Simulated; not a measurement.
# Infrared spectrum of ZrS₂ from first principles

ZrS₂, trigonal, space group P3̄m1 (No. 164), a = 3.595 Å and c = 5.653 Å. The modes were computed with LDA by linear response (a plane-wave cutoff of 789 eV and 12 × 12 × 6 k-points), at the computed lattice constants. Each line is drawn with a width of 12 cm⁻¹, chosen for the plot; the lines are those of transverse modes, and the longitudinal ones of polar modes lie higher.

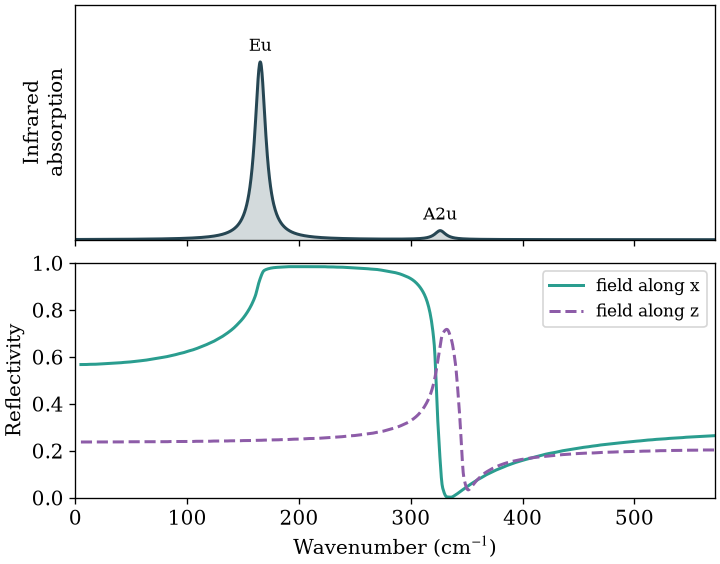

The primitive cell has three atoms, so there are 6 optical modes at the zone centre; they fall on four frequencies. The strongest infrared line is the Eu one at 165.4 cm⁻¹. With the field along x more than 80 % of the light is reflected from about 155 to 315 cm⁻¹: the reststrahlen band. The reflectivity treats each mode as an oscillator whose damping is assumed to be 2 % of its frequency.

| frequency (cm⁻¹) | modes | symmetry | infrared (strongest = 100) |
| --- | --- | --- | --- |
| 165.4 | 2 | Eu | 100 |
| 255.3 | 2 | Eg | 0 |
| 321.0 | 1 | A1g | 0 |
| 326.3 | 1 | A2u | 5.0 |

Measured cost: 2.2 min on 4 threads of Arm Neoverse V1, shared host (DFPT phonons, LDA, ZrS2, 3 atoms, k-mesh 12×12×6, cutoff 789.1 eV).
